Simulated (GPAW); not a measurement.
# Bands of ZrO₂ along high-symmetry lines

ZrO₂ in the cubic space group Fm3̄m, with a = 5.070 Å. The bands below were computed with LDA in GPAW (10 × 10 × 10 k-points). Zero is the top of the valence band.

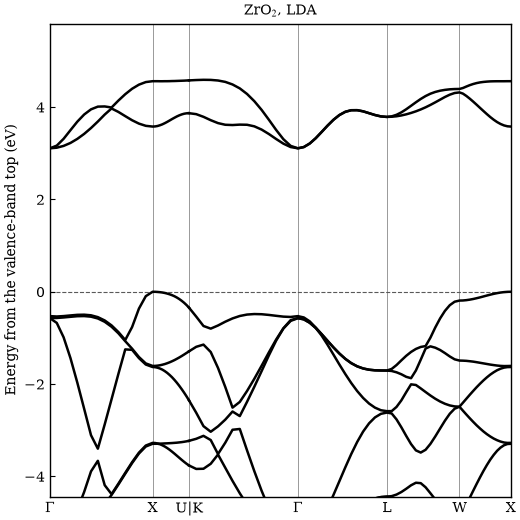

## Read from the plot

1. Where on the path is the highest filled state?
2. Where is the bottom of the conduction band?
3. Is the gap on this path direct, and how large is it?

## Answers

1. At X.
2. At Γ.
3. Indirect, 3.11 eV; the smallest vertical gap is 3.58 eV.

LDA as a rule gives too small a gap, so the measured one is probably larger. Pure ZrO₂ takes this form only at high temperature.

Measured cost: 2.6 min on 2 MPI ranks of Arm Neoverse V1, shared host (GPAW, SCF and bands, LDA, LCAO, ZrO2, 3 atoms, k-mesh 10×10×10, dense mesh 14×14×14).
